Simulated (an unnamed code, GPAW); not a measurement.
# Bands by layer and vacuum level of the (100) face of wurtzite AlN (16-atom slab), part 3 of 4

Aim: the bands that angle-resolved photoemission would see on the (100) face of wurtzite AlN (16-atom slab), and the vacuum level.

The unnamed code and GPAW 26.7.0; DFT, PBE, plane-wave PAW, default files, scalar-relativistic (the session's first sound run).

So far, gap on the k-mesh (eV): step 2 (the crystal that the slab is cut from) 4.21.

**4. Layer-resolved bands, DOS and potential (continued)**

Regions along c: top from 15.7 to 22.0 Å, middle from 10.6 to 15.2 Å.

States with weight above 0.08 nearest the zero at X of the zone, within the window kept, -7.3 to 5.1 eV (levels that the program groups as degenerate share a row):

| E (eV) | weight, total | weight, top | weight, middle |
| --- | --- | --- | --- |
| -4.36 | 2.00 | 0.28 | 1.19 |
| -4.17 | 2.00 | 0.61 | 0.41 |
| -3.11 | 2.00 | 0.13 | 1.35 |
| -2.95 | 2.00 | 0.42 | 1.06 |
| -2.50 | 2.00 | 0.89 | 0.14 |
| -2.37 | 2.00 | 0.71 | 0.42 |
| -1.36 | 2.00 | 0.94 | 0.08 |
| 1.55 | 2.00 | 0.94 | 0.07 |
| 1.94 | 2.00 | 0.94 | 0.09 |
| 4.25 | 2.00 | 0.14 | 1.60 |

States with weight above 0.08 nearest the zero at Γ of the zone, within the window kept, -7.3 to 5.1 eV (levels that the program groups as degenerate share a row):

| E (eV) | weight, total | weight, top | weight, middle |
| --- | --- | --- | --- |
| -2.12 | 1.00 | 0.03 | 0.84 |
| -1.87 | 1.00 | 0.21 | 0.52 |
| -1.86 | 1.00 | 0.14 | 0.43 |
| -1.85 | 1.00 | 0.15 | 0.52 |
| -1.59 | 1.00 | 0.40 | 0.12 |
| -1.52 | 1.00 | 0.30 | 0.29 |
| -0.78 | 1.00 | 0.43 | 0.09 |
| -0.50 | 1.00 | 0.41 | 0.12 |
| 0.16 | 1.00 | 0.49 | 0.01 |
| 0.16 | 1.00 | 0.49 | 0.01 |

States with weight above 0.08 nearest the zero at Y of the zone, within the window kept, -7.3 to 5.1 eV (levels that the program groups as degenerate share a row):

| E (eV) | weight, total | weight, top | weight, middle |
| --- | --- | --- | --- |
| -3.08 | 2.00 | 0.37 | 1.05 |
| -2.98 | 2.00 | 0.50 | 0.82 |
| -2.95 | 2.00 | 0.29 | 1.12 |
| -2.60 | 2.00 | 0.35 | 1.05 |
| -2.55 | 2.00 | 0.59 | 0.60 |
| -2.18 | 2.00 | 0.14 | 1.20 |
| -1.52 | 2.00 | 0.84 | 0.22 |
| 0.11 | 2.00 | 0.97 | 0.04 |
| 0.16 | 2.00 | 0.98 | 0.02 |
| 3.58 | 2.00 | 0.71 | 0.47 |

States with weight above 0.08 nearest the zero at S of the zone, within the window kept, -7.3 to 5.1 eV (levels that the program groups as degenerate share a row):

| E (eV) | weight, total | weight, top | weight, middle |
| --- | --- | --- | --- |
| -4.14 | 2.00 | 0.38 | 1.16 |
| -4.00 | 2.00 | 0.46 | 0.93 |
| -3.08 | 2.00 | 0.50 | 0.64 |
| -2.97 | 2.00 | 0.28 | 1.44 |
| -2.57 | 2.00 | 0.20 | 1.15 |
| -2.44 | 2.00 | 0.77 | 0.36 |
| -2.11 | 2.00 | 0.69 | 0.46 |
| -1.32 | 2.00 | 0.96 | 0.05 |
| 0.82 | 2.00 | 0.94 | 0.06 |
| 2.60 | 2.00 | 0.96 | 0.06 |

The largest force component on a free atom is 0.041 eV/Å, a little over the usual target of 0.03 eV/Å. At the Fermi level the DOS is 3.17 states/eV a cell, and on the broadened curves N 2p holds 65 % of the total there.

**5. GPAW: core holes**

This step: DFT, PBE, PAW datasets of GPAW, plane waves, scalar-relativistic (GPAW 26.7.0).

System of this step: AlN. The cell holds 32 atoms: 16 N and 16 Al. Cell: a = 6.226 Å, b = 4.981 Å, c = 25.885 Å, α = 90.0°, β = 90.0°, γ = 90.0°. It derives from AlN. How the cell was made: stoichiometric; both faces alike. Regions: L1, 4 atoms (2 Al and 2 N); L2, 4 atoms (2 N and 2 Al); L3, 4 atoms (2 N and 2 Al); mid, 8 atoms (4 Al and 4 N); rest, 12 atoms (6 Al and 6 N). Vacuum lies along c.

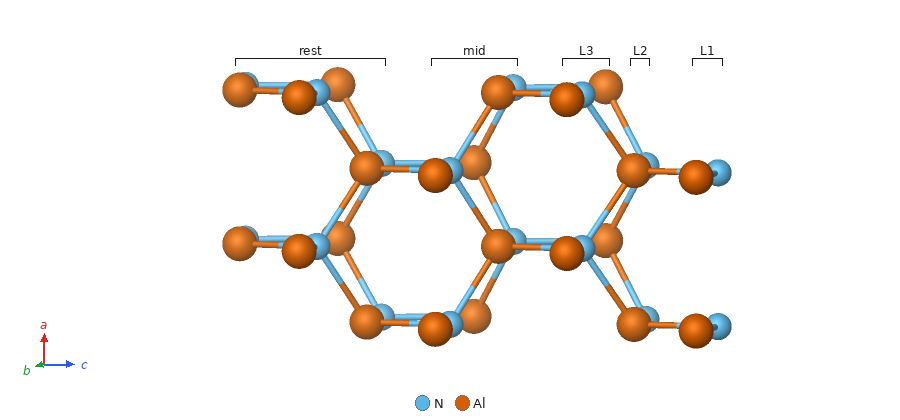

The cell of this step (nitrogen blue, aluminium orange). Some periodic images of atoms are drawn too.

Core holes in GPAW use datasets generated with one core electron removed, a separate route to the same levels.

File run.py:

```python
import json
import numpy as np
from ase import Atoms
from ase.parallel import paropen
from gpaw import GPAW, PW, FermiDirac, Mixer, MixerDif, setup_paths

setup_paths.insert(0, '.')
atoms = Atoms(['N', 'N', 'Al', 'Al', 'Al', 'Al', 'N', 'N', 'Al', 'Al', 'N', 'N', 'Al', 'Al', 'N', 'N', 'Al', 'Al', 'N', 'N', 'Al', 'Al', 'N', 'N', 'Al', 'Al', 'N', 'N', 'Al', 'Al', 'N', 'N'],
              cell=[[6.226, 0.0, 0.0], [0.0, 4.981, 0.0], [0.0, 0.0, 25.885103]],
              scaled_positions=[[0.125, 0.616565, 0.694567], [0.625, 0.616565, 0.694567], [0.125, -0.027282, 0.688086], [0.625, -0.027282, 0.688086], [0.125, 0.507572, 0.62478], [0.625, 0.507572, 0.62478], [0.125, 0.123938, 0.622386], [0.625, 0.123938, 0.622386], [0.375, -0.000681, 0.586722], [0.875, -0.000681, 0.586722], [0.375, 0.618713, 0.586951], [0.875, 0.618713, 0.586951], [0.375, 0.5, 0.517358], [0.875, 0.5, 0.517358], [0.375, 0.12, 0.517358], [0.875, 0.12, 0.517358], [0.125, 0.0, 0.482642], [0.625, 0.0, 0.482642], [0.125, 0.62, 0.482642], [0.625, 0.62, 0.482642], [0.125, 0.499319, 0.413278], [0.625, 0.499319, 0.413278], [0.125, 0.118713, 0.413049], [0.625, 0.118713, 0.413049], [0.375, 0.007572, 0.37522], [0.875, 0.007572, 0.37522], [0.375, 0.623938, 0.377614], [0.875, 0.623938, 0.377614], [0.375, 0.472718, 0.311914], [0.875, 0.472718, 0.311914], [0.375, 0.116565, 0.305433], [0.875, 0.116565, 0.305433]],
              pbc=(True, True, True))
params = dict(mode=PW(500),
              xc='PBE',
              kpts={'size': (4, 6, 1), 'gamma': True},
              occupations=FermiDirac(0.02),
              nbands=-13,
              maxiter=200,
              txt='gs.txt',
              mixer=Mixer(0.05, 8, 80))
atoms.calc = calc = GPAW(**params)
atoms.get_potential_energy()
ef = calc.get_fermi_level()
nk, ns = len(calc.get_ibz_k_points()), calc.get_number_of_spins()
out = dict(free=atoms.get_potential_energy(force_consistent=True), ef=ef, nel=calc.get_number_of_electrons(), cell=atoms.cell[:], frac=atoms.get_scaled_positions(wrap=False),
           eig=[[calc.get_eigenvalues(k, s) for k in range(nk)] for s in range(ns)], forces=atoms.get_forces(apply_constraint=False))
out['v'] = calc.get_electrostatic_potential().mean(axis=(0, 1))
out['site_potential'] = calc.get_atomic_electrostatic_potentials()
e0 = out['free'] + calc.get_reference_energy()
out['levels'] = {}
for i in [0, 2, 6, 4]:
    hole = atoms.copy()
    hole.calc = GPAW(**{**params, 'charge': -1, 'txt': f'hole{i}.txt', 'setups': {**params.get('setups', {}), i: 'hole' + params.get('setups', {}).get(atoms[i].symbol, '')}})
    out['levels'][i] = hole.get_potential_energy(force_consistent=True) + hole.calc.get_reference_energy() - e0
    with paropen('out.json', 'w') as f:
        json.dump(out, f, default=lambda a: a.tolist())
```

Launch:

```
gpaw-setup -f PBE N > setup.log
gpaw-setup -f PBE Al > setup.log
gpaw-setup -f PBE --core-hole=1s,1.0 --name=hole N > setup.log
gpaw-setup -f PBE --core-hole=2p,1.0 --name=hole Al > setup.log
OMP_NUM_THREADS=1 mpirun -n 8 gpaw python run.py > run.log
```

Numbers of over 12 decimals in the logs are rounded to 6 here.

Output:

```text
__  _  _
 | _ |_)|_||  |
 |__||  | ||/\| - 26.7.0

units:  Angstrom and eV
cores:  8
OpenMP: True

Versions:

Paths:

Git-hashes:

OMP_NUM_THREADS: 1

Environment variables:
  GPAW_CPUPY:          False
  GPAW_DEBUG:          False
  GPAW_MPI_BACKEND:    cgpaw
  GPAW_MPI_OPTIONS:    None
  GPAW_NO_C_EXTENSION: False
  GPAW_NO_GPU_MPI:     False
  GPAW_TRACE:          False
  GPAW_USE_GPUS:       False

Input parameters:
  mode=PW(ecut=500.0),
  kpts=MonkhorstPack(size=(4, 6, 1), gamma=True),
  maxiter=200,
  mixer=Pulay(name='pulay', nmaxold=8, beta=0.05, weight=80, sigma=0.015, g_ss=None),
  nbands=-13,
  occupations=Occupations(name='fermi-dirac', width=0.02, fixmagmom=False),
  xc=XC(name='PBE')

Diagonalizing LCAO Hamiltonian
Converting LCAO to pw mode
    .--------------.
   /|              |
  / |              |
 *  |              |
 |  |              |
 |  |              |
 |  |              |
 |  |              |
 |  |              |
 |  |              |
 |  | Al     Al    |
 |  |N      N      |
[...]
|  Al    AlAl   Al|
 |  |   N       N  |
 | N|      N       |
[...]
|  |   Al      Al |
 |  |N N    N N    |
[...]
| All    AlAl     |
 | N|   N  N    N  |
[...]
|  |  Al     Al   |
 |  |   Al      Al |
 |  |  N      N    |
[...]
|  |              |
 |  |              |
 |  |              |
 |  .--------------.
 | /              /
 |/              /
 *--------------*

Atoms  # Å, Bohr magnetons
|    | symbol |        x |         y |         z |    initial magnetic moments |
|----|--------|----------|-----------|-----------|-----------------------------|
|  0 |      N | 0.778250 |  3.071110 | 17.978938 | ( 0.0000,  0.0000,  0.0000) |
|  1 |      N | 3.891250 |  3.071110 | 17.978938 | ( 0.0000,  0.0000,  0.0000) |
|  2 |     Al | 0.778250 | -0.135892 | 17.811177 | ( 0.0000,  0.0000,  0.0000) |
|  3 |     Al | 3.891250 | -0.135892 | 17.811177 | ( 0.0000,  0.0000,  0.0000) |
|  4 |     Al | 0.778250 |  2.528216 | 16.172495 | ( 0.0000,  0.0000,  0.0000) |
|  5 |     Al | 3.891250 |  2.528216 | 16.172495 | ( 0.0000,  0.0000,  0.0000) |
|  6 |      N | 0.778250 |  0.617335 | 16.110526 | ( 0.0000,  0.0000,  0.0000) |
|  7 |      N | 3.891250 |  0.617335 | 16.110526 | ( 0.0000,  0.0000,  0.0000) |
|  8 |     Al | 2.334750 | -0.003392 | 15.187359 | ( 0.0000,  0.0000,  0.0000) |
|  9 |     Al | 5.447750 | -0.003392 | 15.187359 | ( 0.0000,  0.0000,  0.0000) |
| 10 |      N | 2.334750 |  3.081809 | 15.193287 | ( 0.0000,  0.0000,  0.0000) |
| 11 |      N | 5.447750 |  3.081809 | 15.193287 | ( 0.0000,  0.0000,  0.0000) |
[...]
| 25 |     Al | 5.447750 |  0.037716 |  9.712608 | ( 0.0000,  0.0000,  0.0000) |
[...]
| 27 |      N | 5.447750 |  3.107835 |  9.774577 | ( 0.0000,  0.0000,  0.0000) |
| 28 |     Al | 2.334750 |  2.354608 |  8.073926 | ( 0.0000,  0.0000,  0.0000) |
| 29 |     Al | 5.447750 |  2.354608 |  8.073926 | ( 0.0000,  0.0000,  0.0000) |
| 30 |      N | 2.334750 |  0.580610 |  7.906165 | ( 0.0000,  0.0000,  0.0000) |
| 31 |      N | 5.447750 |  0.580610 |  7.906165 | ( 0.0000,  0.0000,  0.0000) |

Unit cell  # Å
| periodic |        x |        y |         z |   lengths |    angles |
|----------|----------|----------|-----------|-----------|-----------|
|      yes | 6.226000 | 0.000000 |  0.000000 |  6.226000 | 90.000000 |
|      yes | 0.000000 | 4.981000 |  0.000000 |  4.981000 | 90.000000 |
|      yes | 0.000000 | 0.000000 | 25.885103 | 25.885103 | 90.000000 |

Number of symmetries: 1
Symmetry operations  # r_c * U_cc + t_c -> r_c
|   | kind |            matrix            |
|---|------|------------------------------|
| 0 |  E   |  1, 0, 0,  0, 1, 0,  0, 0, 1 |

BZ-sampling:
  Number of BZ points: 24
  Number of IBZ points: 14

  Monkhorst-Pack size: [4, 6, 1]
[...]
|    d |        |       0.000 |    0.577 |

    Using partial waves for N as LCAO basis

  Al:
    name:    Aluminium
    Z:       13.0
    valence: 3
    core:    10
    charge:  0.0  # [|e|]
    compensation charges:
      type: gauss
      rc: 0.34  # [Å]
      lmax: 2
    cutoffs:
      filter: 1.91  # [Å]
      core: 2.36  # [Å]
    projectors
    | kind |    occ | energy [eV] | rcut [Å] |
    |------|--------|-------------|----------|
    |   3s |  2.000 |      -7.753 |    1.085 |
    |   3p |  1.000 |      -2.712 |    1.085 |
    |    s |        |      19.459 |    1.085 |
    |    p |        |      24.499 |    1.085 |
    |    d |        |       0.000 |    1.085 |

    Using partial waves for Al as LCAO basis

Reference energy: -129362.321230  # eV

eigensolver:
  PPCG
  Converge bands: occupied
  niter=2

density mixing:
  Pulay-Mixer
  Linear mixing parameters: 0.05
  Old densities: 8
  Fourier metric: weight=80, sigma=0.015

occupation numbers:
  Fermi-Dirac:
    width: 0.0200  # eV

poisson solver:
  ecut: 4000.0  # eV

xc functional:
  name: PBE with 2 nearest neighbor stencil

convergence criteria:
- Maximum [total energy] change in last 3 cyles: 0.0005 eV / valence electron
- Maximum integral of absolute [dens]ity change: 0.0001 electrons / valence electron
- Maximum integral of absolute [eigenst]ate change: 4e-08 eV^2 / valence electron
maximum number of iterations: 200

SCF iterations
|iter     |      energy | eigst |  dens |
|---------|-------------|-------|-------|
|iter:   1| -242.507626 | -0.16 |       |
|iter:   2| -232.318162 | -1.29 | -0.53 |
|iter:   3| -210.739787 | -0.22 | -0.58 |
|iter:   4| -210.323439 | -1.87 | -0.95 |
|iter:   5| -207.768854 | -1.19 | -0.96 |
|iter:   6| -207.850459 | -2.28 | -1.18 |
|iter:   7| -208.318828 | -1.44 | -1.22 |
|iter:   8| -207.884259 | -2.10 | -1.35 |
|iter:   9| -207.782397 | -2.63 | -1.69 |
|iter:  10| -207.806481 | -3.49 | -1.83 |
|iter:  11| -207.762310c| -2.75 | -1.84 |
|iter:  12| -207.754137c| -3.48 | -2.22 |
|iter:  13| -207.753890c| -3.93 | -2.29 |
|iter:  14| -207.752384c| -4.24 | -2.58 |
|iter:  15| -207.752055c| -5.20 | -2.72 |
|iter:  16| -207.752512c| -5.07 | -2.76 |
[...]
|iter:  20| -207.752558c| -6.74 | -3.38 |
|iter:  21| -207.752575c| -6.64 | -3.46 |
|iter:  22| -207.752582c| -7.81c| -3.60 |
|iter:  23| -207.752590c| -6.85 | -3.71 |
|iter:  24| -207.752591c| -7.49c| -4.24c|

Converged in 24 steps
Energy contributions relative to reference atoms: (reference = -129362.321230)

Energy contributions:
  Kinetic:         175.534128
  Coulomb:        -138.880348
  Zero:             -1.062669
  External:          0.000000
  Xc:             -243.340105
  Entropy:          -0.007195
  Spinorbit:         0.000000
  ----------------------------
  Free energy:    -207.756189
  Extrapolated:   -207.752591

dipole moment: (-0.000042, -16.248646, -0.000123)  # |e|*Ang

Fermi level: 0.280
Eigenvalues  # (at kpt = [0.000, 0.000, 0.000])
| band index |      eig [eV] | occ [0-2] |
|------------|---------------|-----------|
|          0 |       -16.380 |     2.000 |
|        ... |               |           |
|         56 |        -1.574 |     2.000 |
|         57 |        -1.556 |     2.000 |
|         58 |        -1.306 |     2.000 |
|         59 |        -1.236 |     2.000 |
|         60 |        -1.085 |     2.000 |
[...]
|         70 |         3.522 |     0.000 |
|         71 |         4.155 |     0.000 |
|        ... |               |           |
|         76 |         5.188 |     0.000 |

No gap
No difference between direct/indirect transitions

Forces  # eV/Ang
|        x |        y |        z |
|----------|----------|----------|
| -0.00118 | -0.14221 |  0.10770 |  # N    0
|  0.00115 | -0.14219 |  0.10795 |  # N    1
|  0.00001 |  0.12163 |  0.11770 |  # Al   2
| -0.00000 |  0.12153 |  0.11772 |  # Al   3
|  0.00003 |  0.01298 | -0.01315 |  # Al   4
| -0.00002 |  0.01303 | -0.01306 |  # Al   5
[...]
| -0.00000 |  0.12034 | -0.11753 |  # Al  29
| -0.00120 | -0.15819 | -0.10719 |  # N   30
|  0.00124 | -0.15814 | -0.10743 |  # N   31

  Init:      5.022  #
  Forces:    3.772  #

Max RSS: 906.273  # MiB
```

Numbers from this step:

```yaml
free_energy: -207.7562 eV
fermi_energy: 0.2797 eV
work_function_upper_face: 5.168 eV
work_function_lower_face: 5.168 eV
```

[end of part 3 of 4]

[Logs are printed without paths, hosts, clocks, repeated set-up lines and the standing remarks that a program may print on its own settings, such as how far it seeks lower states.]

[Hosts, paths, dates, database ids (printed as entryN), source tags and the programs' standing remarks are cut or masked in the printed files.]

[Maps of the electrostatic potential energy from the unnamed code leave out the sawtooth potential of an applied field or a dipole correction, so their vacuum need not be flat; work functions include it.]
